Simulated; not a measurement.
## Carriers in BAs

Wanted: the gap, valleys, effective masses and constant-relaxation-time transport of BAs.

Calculated with an electronic-structure code; DFT LDA, scalar-relativistic, plane waves, PAW.

**Measured values to reproduce.**

“Basic Physical Properties of Cubic Boron Arsenide” (2019, arxiv:1911.11281) reports for BAs, zinc blende, by UV-visible absorption (single crystal grown by chemical vapor transport, 300 K): band gap (indirect optical gap from absorption edge) 1.82 eV [room-temperature optical absorption edge, not a zero-temperature fundamental gap].

### Step 1. Set-up

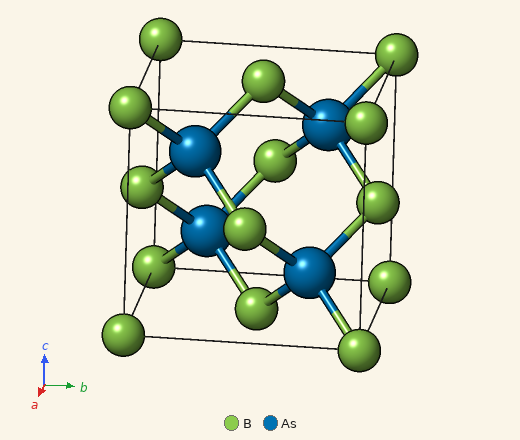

The starting structure, seen slightly off an axis (boron green, arsenic blue). This picture shows the conventional cell, with its axes. Bonds to atoms that aren't drawn are left out. Some periodic images of atoms are drawn too.

### Step 2. A first look on a coarse mesh

A coarse mesh with broad smearing shows cheaply whether there is a gap and how far the cell is from rest. The later settings follow from it.

The input, input.yaml:

```yaml
crystal:
  lattice:
    - [0.0, 2.3885, 2.3885]
    - [2.3885, 0.0, 2.3885]
    - [2.3885, 2.3885, 0.0]
  atoms:
    - { symbol: B, position: [0.0, 0.0, 0.0] }
    - { symbol: As, position: [0.75, 0.75, 0.75] }
kpoints:
  mp_grid: { grid: [6, 6, 6] }
hamiltonian:
  xc: lda
scf:
  occupations: { method: gaussian, width: 0.05 }
output:
  forces: true
  stress: true
  eigenvalues: true
```

Command:

```sh
dft run input.yaml --threads 8 --pin off --max-ram 16384MiB --backend cpu --events-out ev --progress --plain --runs-dir out
```

Numbers of over 12 decimals in the logs are rounded to 6 here.

Log:

```text
Engine: dft, x86_64-unknown-linux-gnu
Pseudopotentials: kind: paw
Pseudopotential: B, paw, valence charge 3, recommended cutoff 420 eV (normal), B.paw
Pseudopotential: As, paw, valence charge 15, recommended cutoff 420 eV (normal), As.paw
Functional definition: SPW92
  exchange = slater_x
  correlation = pw_c
Crystal: 2 atoms, lattice volume = 27.252 Å³
Basis set: ecut = 420 eV, 531 PW (Γ)
Bands: 13, of which v1, the nominal top of the filled ones, is band 9 counted from 1 (8 counted from 0)
Symmetry: 24 space group operations
Space group: F-43m (ITA 216), of the structure as read, at distance tolerance 3.0e-5 Å
k-points: 16 of 216 (time reversal used)
Non-local potential: B, projectors of the file, l = 0: 2, l = 1: 2, l = 2: 1
Non-local potential: As, projectors of the file, l = 0: 2, l = 1: 2, l = 2: 3, l = 3: 1
PAW form: soft (Blöchl's): semilocal exchange-correlation on the pseudo side does not see the compensation charge
PAW frozen core: B, regenerated for the run's functional, and the local potential with it (the file was generated under x = pbe(κ = 0.804, μ = 0.219515), c = pbe(β = 0.066725))
PAW frozen core: As, regenerated for the run's functional, and the local potential with it (the file was generated under x = pbe(κ = 0.804, μ = 0.219515), c = pbe(β = 0.066725))
PAW one-centre angular grid: B, 110 points (default); XC on 64 Gauss nodes
PAW one-centre angular grid: As, 590 points (default); XC on 64 Gauss nodes
Initial density: superposition of atomic densities (neutral atoms: chi_scale 0, normalization atom), corrected by the library's trained network
Initial wavefunctions: pseudopotential atomic-orbital guess
Functional: x = slater, c = lda
SCF iter   1: F=—  HF=-4923.505003 eV  |F-HF|=—  |Δ(HF+E_count)|=         —  Δρ=7.06e-3  dr2=1.36e-2  ethr=1.77e-3  ⟨swp⟩=5.7  Hψ=1183  notcnv=0
preconditioner: auto → none  [insulator: Δε(μ)=1.226 eV  Ē_g=12.353 eV  σ=0.050 eV  W_gap=1.00  n_scr=8 (ndim 8)  ℏωp=20.1 eV  f_vac=0.001  D(μ)=0.00/eV (n_scr^D=0)  ε∞_Penn≈3.7]
SCF iter   2: F=—  HF=-4923.500691 eV  |F-HF|=—  |Δ(HF+E_count)|=   4.31e-3  Δρ=2.13e-3  dr2=7.51e-4  ethr=7.58e-5  ⟨swp⟩=2.0  Hψ=414  notcnv=0
SCF iter   3: F=—  HF=-4923.500344 eV  |F-HF|=—  |Δ(HF+E_count)|=   3.47e-4  Δρ=1.03e-3  dr2=1.23e-4  ethr=4.17e-6  ⟨swp⟩=2.0  Hψ=350  notcnv=0
SCF iter   4: F=—  HF=-4923.500319 eV  |F-HF|=—  |Δ(HF+E_count)|=   2.58e-5  Δρ=3.61e-4  dr2=1.38e-5  ethr=6.83e-7  ⟨swp⟩=1.0  Hψ=208  notcnv=0
SCF iter   5: F=—  HF=-4923.500317 eV  |F-HF|=—  |Δ(HF+E_count)|=   1.56e-6  Δρ=5.99e-5  dr2=4.02e-7  ethr=7.64e-8  ⟨swp⟩=2.0  Hψ=342  notcnv=0
SCF iter   6: F=-4923.500317 eV  HF=-4923.500317 eV  |F-HF|=2.97e-10  |Δ(HF+E_count)|=   1.28e-8  Δρ=4.95e-6  dr2=2.27e-9  ethr=5.56e-10  ⟨swp⟩=4.8  Hψ=796  notcnv=0
SCF 1 converged in 6 iterations: F = -4923.500317 eV  dr2 = 2.27e-9
  greatest PAW one-centre occupation: 0.999 electrons in one spin orbital (limit 2), on the As atom at site 1 (counted from 0), in its partial waves of l = 2
SCF converged after 6 iterations
Free energy (F): -4923.500317 eV
Harris-Foulkes:  -4923.500317 eV  (|F-HF|=2.97e-10)
Internal energy: -4923.500317 eV  (E = F + TS)
E sigma→0 (E₀):  -4923.500317 eV
Fermi energy:    11.459890 eV
--- Per-component energies (eV) ---
  E_band       = -216.122051
  E_kinetic    = 152.713924
  E_local      = -1703.193198  (includes V_loc(G=0)·N_el)
  E_nonlocal   = -652.022220
  E_hartree    = 941.560418
  E_xc         = -111.066757
  E_vxc        = -117.903471  (∫ρ·V_xc dr)
  E_paw        = -1827.838560  (= ΣΔE_a)
  E_vpaw       = 221.161844  (= ΣTr[D̂ρ^β])
  E_aug_tail   = 0.000008  (compensation charges beyond the density's cutoff)
  E_ewald      = -1725.774997
  E_core_change = 2.121064  (= ΣΔE_core)
  E_smearing   = -0.000000  (= −TS)
  E_closure    = 0.000000  (closes the sum)
  Σ components = -4923.500317   (vs F -4923.500317, Δ=0.00e0)
--- Forces (eV/Å), atoms counted from 1 ---
  atom   1  B     -0.00000000     0.00000000     0.00000000
  atom   2  As    -0.00000000     0.00000000    -0.00000000
  max |Σ_I F_I| component: 5.20e-16 eV/Å
--- Stress (GPa, compression-positive) ---
       -3.895580      -0.000000      -0.000000
       -0.000000      -3.895580       0.000000
       -0.000000       0.000000      -3.895580
  P = ⅓ Tr σ = -3.8956 GPa (-38.956 kbar)
--- Band table (eV; the first three rows and the last of 16) ---
  k-point 0: bands = [... 5 lower, -4.5470, 10.8467, 10.8467, 10.8467, 14.0971, 14.0971, 14.0971, 15.4934]
  k-point 1: bands = [... 5 lower, -4.0959, 7.8988, 10.1668, 10.1668, 14.1066, 14.9811, 14.9811, 17.4417]
  k-point 2: bands = [... 5 lower, -2.8369, 4.1309, 9.3357, 9.3357, 13.6827, 15.6504, 15.6504, 19.4008]
  k-point 15: bands = [... 5 lower, -0.3135, 2.7696, 5.6916, 5.8847, 14.6011, 14.7455, 19.4649, 19.6312]
```

The job ended after 0.57 s (8 threads of Intel Xeon at 2.70GHz, shared host; peak memory 0.32 GiB).

Reading the cycles: dr2 is the Hartree energy of the density residual (eV), the measure of convergence; HF is the Harris–Foulkes estimate of the energy, which meets the free energy F at convergence.

A gap read on the k-mesh alone can miss the band edges.

This step gave:

```
free energy                         : -4923.5003 eV
pressure                            : -3.896 GPa
energy per atom                     : -2461.7502 eV
volume per atom                     : 13.63 Å³
VBM k                               : 0, 0, 0
CBM k                               : 0, 0.3333, 0.3333
gap on the ground-state mesh        : 1.228 eV
direct gap on the ground-state mesh : 3.250 eV
```

The cell starts stretched (-3.9 GPa), and the mesh shows a gap of 1.23 eV.

### Step 3. Run at the given cell

The cell keeps its given size, so that the results do not carry the functional's error in volume. Symmetry or small forces leave the ions in place.

input.yaml, the sections that differ from step 2:

```yaml
kpoints:
  mp_grid: { grid: [10, 10, 10] }
scf:
  occupations: { method: gaussian, width: 0.02 }
output:
  forces: true
  stress: true
  eigenvalues: true
  populations: true
  write_density: true
  write_potential: true
  elf: true
  volumetric_format: npy
# crystal, hamiltonian: as in step 2
```

Log:

```text
[...]
Crystal: 2 atoms, lattice volume = 27.252 Å³
Basis set: ecut = 420 eV, 531 PW (Γ)
Bands: 13, of which v1, the nominal top of the filled ones, is band 9 counted from 1 (8 counted from 0)
Symmetry: 24 space group operations
[...]
k-points: 47 of 1000 (time reversal used)
[...]
SCF iter   1: F=—  HF=-4923.523861 eV  |F-HF|=—  |Δ(HF+E_count)|=         —  Δρ=7.15e-3  dr2=1.40e-2  ethr=1.77e-3  ⟨swp⟩=6.0  Hψ=3360  notcnv=0
[...]
SCF iter   6: F=-4923.519197 eV  HF=-4923.519197 eV  |F-HF|=8.19e-11  |Δ(HF+E_count)|=   1.45e-8  Δρ=4.74e-6  dr2=2.15e-9  ethr=5.56e-10  ⟨swp⟩=7.3  Hψ=3009  notcnv=0
SCF 1 converged in 6 iterations: F = -4923.519197 eV  dr2 = 2.15e-9
[...]
SCF converged after 6 iterations
Free energy (F): -4923.519197 eV
[...]
Internal energy: -4923.519197 eV  (E = F + TS)
E sigma→0 (E₀):  -4923.519197 eV
Fermi energy:    11.405163 eV
[...]
--- Stress (GPa, compression-positive) ---
       -3.927545      -0.000000      -0.000000
        0.000000      -3.927545       0.000000
       -0.000000       0.000000      -3.927545
  P = ⅓ Tr σ = -3.9275 GPa (-39.275 kbar)
--- Band table (eV; the first three rows and the last of 47) ---
  k-point 0: bands = [... 5 lower, -4.5508, 10.8406, 10.8406, 10.8406, 14.0938, 14.0938, 14.0938, 15.4874]
  k-point 1: bands = [... 5 lower, -4.3873, 9.4512, 10.5398, 10.5398, 14.2244, 14.4895, 14.4895, 16.3644]
  k-point 2: bands = [... 5 lower, -3.9050, 7.0942, 9.9673, 9.9673, 14.0121, 15.2045, 15.2045, 17.9550]
  k-point 46: bands = [... 5 lower, -0.2925, 2.8551, 5.4769, 5.7304, 15.3352, 15.6152, 18.6440, 18.6775]
--- Löwdin populations: 2 sites ---
  site symbol       q [e]
     0      B      3.5644
     1     As     14.3988
  spilling = 0.002042 (of n_electrons = 18.000000)
```

Run time: 0.83 s. Hardware: 8 threads; peak memory 0.37 GiB; 3.2 s of CPU time.

This step gave:

```yaml
free_energy: -4923.5192 eV
pressure: -3.928 GPa
energy_per_atom: -2461.7596 eV
cbm_k: 0, 0.4, 0.4
gap_on_the_ground_state_mesh: 1.129 eV
direct_gap_on_the_ground_state_mesh: 3.253 eV
```

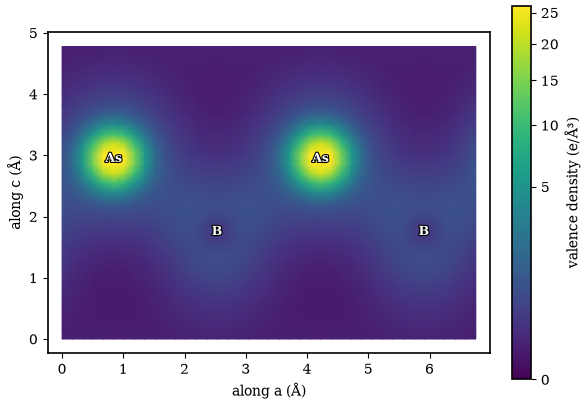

Valence density in the ac plane of a cell with a along [110], b along [-110] and c along [001] of the cube at fractional y = 0.000, with atoms of B and As within 0.2 Å of it. It is the smooth field of the valence electrons, not physical close to the nuclei. The map starts off the cell's origin, so that atoms lie inside it. The colour scale is stretched toward low values.

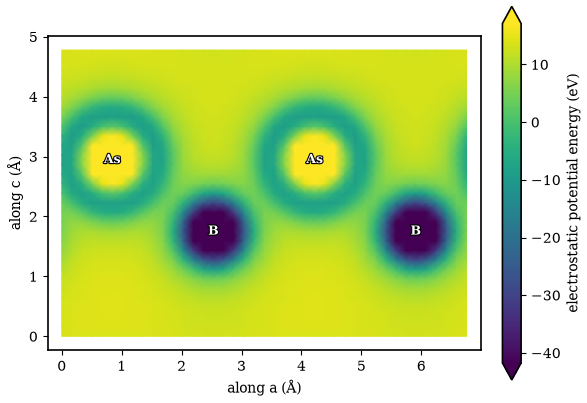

Electrostatic potential energy in the ac plane of a cell with a along [110], b along [-110] and c along [001] of the cube at fractional y = 0.000, with atoms of B and As within 0.2 Å of it. With pseudopotentials it is smooth inside the atoms' cores, unlike the true potential. The map starts off the cell's origin, so that atoms lie inside it.

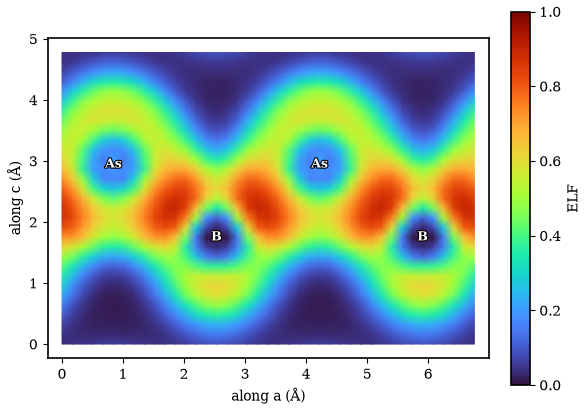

ELF in the ac plane of a cell with a along [110], b along [-110] and c along [001] of the cube at fractional y = 0.000, with atoms of B and As within 0.2 Å of it. It is the smooth field of the valence electrons, not physical close to the nuclei. The map starts off the cell's origin, so that atoms lie inside it.

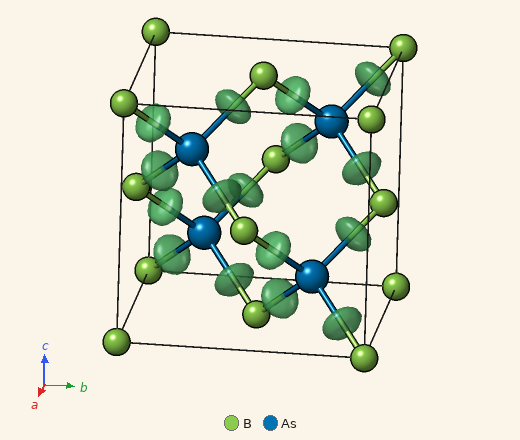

Surface of ELF = 0.82. Bonds to atoms that aren't drawn are left out.

Between step 2 and this run (k-mesh 10×10×10 and smearing width 0.02 eV) the value for the gap on the ground-state mesh moves from 1.23 eV to 1.13 eV.

### Step 4. Bands over the whole zone

Transport needs the bands over the whole zone. They are solved at fixed density on 18×18×18 points, with empty bands.

input.yaml, the sections that differ from step 3:

```yaml
kpoints:
  mp_grid: { grid: [10, 10, 10] }
  band_path:
    path:
      - [[0.0, 0.0, 0.0], [-0.5, -0.5, 0.0], [-0.375, -0.375, 0.25]]
      - [[-0.375, 0.0, 0.375], [0.0, 0.0, 0.0], [0.0, 0.0, 0.5], [-0.5, -0.25, 0.25], [-0.5, -0.5, 0.0]]
    npoints: 8
scf:
  occupations: { method: gaussian, width: 0.01 }
  n_extra_bands: 8
output:
  eigenvalues: true
  boltztrap: { nscf_kmesh: [18, 18, 18] }
checkpoint:
  read: start.run
  write: ck
  compress: false
  write_wavefunctions: false
  write_every: 100000
# crystal, hamiltonian: as in step 3
```

Log:

```text
[...]
Crystal: 2 atoms, lattice volume = 27.252 Å³
Basis set: ecut = 420 eV, 531 PW (Γ)
Bands: 17, of which v1, the nominal top of the filled ones, is band 9 counted from 1 (8 counted from 0)
Symmetry: 24 space group operations
[...]
k-points: 47 of 1000 (time reversal used)
[...]
Stability of the state it starts from, as read at its close in the unpolarized treatment: not read negative (Ritz values of 1 − χ₀K, real part plus size of imaginary part, from 1.0 to 2.1, by its mixing steps under the symmetry group of the SCF that read it)
[...]
iter 1 solved again at ethr=1.51e-7 eV; its pass at ethr=3.10e-3 eV (dr2=2.72e-5 eV) is discarded
SCF iter   1: F=—  HF=-4923.519197 eV  |F-HF|=—  |Δ(HF+E_count)|=         —  Δρ=4.67e-6  dr2=2.10e-9  ethr=1.51e-7  ⟨swp⟩=3.1  Hψ=6373  notcnv=0
eigensolver tolerance schedule: the retry pair's looser diagonalisation over-reported the residual by 12972.52 of it (diagonalisation noise at 1.73 of the residual, at the tolerance the schedule requests for it); recorded, not acted on — ethr = c·dr2/N_el stays at c = 1.0e-1
[...]
SCF iter   2: F=-4923.519197 eV  HF=-4923.519197 eV  |F-HF|=1.29e-10  |Δ(HF+E_count)|=   2.05e-8  Δρ=2.43e-6  dr2=6.02e-10  ethr=1.17e-11  ⟨swp⟩=3.6  Hψ=2179  notcnv=0
SCF 1 converged in 2 iterations: F = -4923.519197 eV  dr2 = 6.02e-10
[...]
NSCF: frozen V_eff on 50 k-points
[...]
SCF converged after 2 iterations
Free energy (F): -4923.519197 eV
[...]
Internal energy: -4923.519197 eV  (E = F + TS)
E sigma→0 (E₀):  -4923.519197 eV
Fermi energy:    11.405250 eV
[...]
--- Band table (eV; the first three rows and the last of 47) ---
  k-point 0: bands = [... 5 lower, -4.5508, 10.8406, 10.8406, 10.8406, 14.0938, 14.0938, 14.0938, 15.4874, ... 4 higher]
  k-point 1: bands = [... 5 lower, -4.3873, 9.4512, 10.5398, 10.5398, 14.2244, 14.4895, 14.4895, 16.3644, ... 4 higher]
  k-point 2: bands = [... 5 lower, -3.9050, 7.0942, 9.9673, 9.9673, 14.0121, 15.2045, 15.2045, 17.9550, ... 4 higher]
  k-point 46: bands = [... 5 lower, -0.2925, 2.8551, 5.4768, 5.7304, 15.3352, 15.6152, 18.6440, 18.6775, ... 4 higher]
```

The job ended after 1.4 s (8 threads; peak memory 0.36 GiB; 7.1 s of CPU time).

The electronic bands at the labelled points (eV, zero at the Fermi level of the run; v1 is the highest filled band, c1 the lowest empty one):

```csv
point,v3,v2,v1,c1,c2,c3,c4
Γ,-0.56,-0.56,-0.56,2.69,2.69,2.69,4.08
X,-8.98,-4.63,-4.63,0.78,0.87,10.69,10.69
U,-8.59,-6.53,-4.04,1.43,4.92,8.59,9.10
jump to K,-8.59,-6.53,-4.04,1.43,4.92,8.59,9.10
Γ,-0.56,-0.56,-0.56,2.69,2.69,2.69,4.08
L,-9.31,-2.38,-2.38,2.11,4.20,4.20,8.15
W,-8.49,-6.06,-5.76,4.63,5.29,6.14,6.48
X,-8.98,-4.63,-4.63,0.78,0.87,10.69,10.69
```

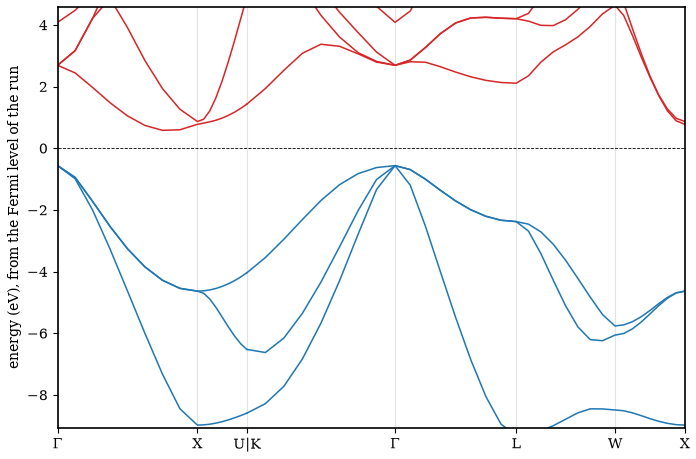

Electronic bands along the path; lines of filled and empty bands in two colours.

The path shows an indirect gap of 1.15 eV (valence top at Γ, conduction bottom between Γ and X). The least direct gap is 3.25 eV.

### Step 5. Locating the extrema

An extremum need not lie on a mesh point. Small steps around each candidate give slope and curvature, and a Newton step moves towards the true extremum.

input.yaml, the sections that differ from step 4:

```yaml
kpoints:
  mp_grid: { grid: [10, 10, 10] }
output:
  eigenvalues: true
  eigenstates:
    kpoints:
      - [0.0, 0.388888889, 0.388888889]
      - [0.0, 0.41294515, 0.41294515]
      - [0.024056261, 0.388888889, 0.41294515]
      - [0.024056261, 0.41294515, 0.388888889]
      - [0.017010345, 0.405899234, 0.42290958]
      - [-0.017010345, 0.405899234, 0.388888889]
      - [0.017010345, 0.42290958, 0.405899234]
      - [-0.017010345, 0.388888889, 0.405899234]
      - [0.034020691, 0.405899234, 0.405899234]
      - [0.0, 0.371878543, 0.405899234]
      - [0.0, 0.364832628, 0.364832628]
      - [-0.024056261, 0.388888889, 0.364832628]
      - [-0.024056261, 0.364832628, 0.388888889]
      - [-0.017010345, 0.371878543, 0.354868198]
      - [0.017010345, 0.371878543, 0.388888889]
      - [-0.017010345, 0.354868198, 0.371878543]
      - [0.017010345, 0.388888889, 0.371878543]
      - [-0.034020691, 0.371878543, 0.371878543]
      - [0.0, 0.405899234, 0.371878543]
# crystal, hamiltonian, scf, checkpoint: as in step 4
```

Log:

```text
[...]
Crystal: 2 atoms, lattice volume = 27.252 Å³
Basis set: ecut = 420 eV, 531 PW (Γ)
Bands: 17, of which v1, the nominal top of the filled ones, is band 9 counted from 1 (8 counted from 0)
Symmetry: 24 space group operations
[...]
k-points: 47 of 1000 (time reversal used)
[...]
SCF iter   2: F=-4923.519197 eV  HF=-4923.519197 eV  |F-HF|=1.29e-10  |Δ(HF+E_count)|=   2.05e-8  Δρ=2.43e-6  dr2=6.02e-10  ethr=1.17e-11  ⟨swp⟩=3.6  Hψ=2179  notcnv=0
SCF 1 converged in 2 iterations: F = -4923.519197 eV  dr2 = 6.02e-10
[...]
SCF converged after 2 iterations
Free energy (F): -4923.519197 eV
[...]
Internal energy: -4923.519197 eV  (E = F + TS)
E sigma→0 (E₀):  -4923.519197 eV
Fermi energy:    11.405250 eV
[...]
--- Band table (eV; the first three rows and the last of 47) ---
  k-point 0: bands = [... 5 lower, -4.5508, 10.8406, 10.8406, 10.8406, 14.0938, 14.0938, 14.0938, 15.4874, ... 4 higher]
  k-point 1: bands = [... 5 lower, -4.3873, 9.4512, 10.5398, 10.5398, 14.2244, 14.4895, 14.4895, 16.3644, ... 4 higher]
  k-point 2: bands = [... 5 lower, -3.9050, 7.0942, 9.9673, 9.9673, 14.0121, 15.2045, 15.2045, 17.9550, ... 4 higher]
  k-point 46: bands = [... 5 lower, -0.2925, 2.8551, 5.4768, 5.7304, 15.3352, 15.6152, 18.6440, 18.6775, ... 4 higher]
```

It took 0.85 s on 8 threads; peak memory 0.36 GiB; 3.1 s of CPU time.

### Step 6. Locating the extrema

input.yaml, the sections that differ from step 5:

```yaml
output:
  eigenvalues: true
  eigenstates:
    kpoints:
      - [0.0, 0.399927012, 0.399927012]
      - [0.0, 0.407945766, 0.407945766]
      - [0.008018754, 0.399927012, 0.407945766]
      - [0.008018754, 0.407945766, 0.399927012]
      - [0.005670115, 0.405597128, 0.411267243]
      - [-0.005670115, 0.405597128, 0.399927012]
      - [0.005670115, 0.411267243, 0.405597128]
      - [-0.005670115, 0.399927012, 0.405597128]
      - [0.01134023, 0.405597128, 0.405597128]
      - [0.0, 0.394256897, 0.405597128]
      - [0.0, 0.391908259, 0.391908259]
      - [-0.008018754, 0.399927012, 0.391908259]
      - [-0.008018754, 0.391908259, 0.399927012]
      - [-0.005670115, 0.394256897, 0.388586782]
      - [0.005670115, 0.394256897, 0.399927012]
      - [-0.005670115, 0.388586782, 0.394256897]
      - [0.005670115, 0.399927012, 0.394256897]
      - [-0.01134023, 0.394256897, 0.394256897]
      - [0.0, 0.405597128, 0.394256897]
# crystal, kpoints, hamiltonian, scf, checkpoint: as in step 5
```

Log:

```text
[...]
Crystal: 2 atoms, lattice volume = 27.252 Å³
Basis set: ecut = 420 eV, 531 PW (Γ)
Bands: 17, of which v1, the nominal top of the filled ones, is band 9 counted from 1 (8 counted from 0)
Symmetry: 24 space group operations
[...]
k-points: 47 of 1000 (time reversal used)
[...]
--- Band table (eV; the first three rows and the last of 47) ---
  k-point 0: bands = [... 5 lower, -4.5508, 10.8406, 10.8406, 10.8406, 14.0938, 14.0938, 14.0938, 15.4874, ... 4 higher]
  k-point 1: bands = [... 5 lower, -4.3873, 9.4512, 10.5398, 10.5398, 14.2244, 14.4895, 14.4895, 16.3644, ... 4 higher]
  k-point 2: bands = [... 5 lower, -3.9050, 7.0942, 9.9673, 9.9673, 14.0121, 15.2045, 15.2045, 17.9550, ... 4 higher]
  k-point 46: bands = [... 5 lower, -0.2925, 2.8551, 5.4768, 5.7304, 15.3352, 15.6152, 18.6440, 18.6775, ... 4 higher]
[key lines of the parts left out:]
SCF converged after 2 iterations
Free energy (F): -4923.519197 eV
Fermi energy:    11.405250 eV
```

It took 0.83 s on 8 threads; peak memory 0.35 GiB.

(Continued in part 2 of 2.)

[Launcher and loader lines and one remark on files are left out of these logs.]

[Logs are printed without paths, hosts, clocks, repeated set-up lines and the standing remarks that a program may print on its own settings, such as how far it seeks lower states.]

[Hosts, paths, dates, database ids (printed as entryN), source tags and the programs' standing remarks are cut or masked in the printed files.]
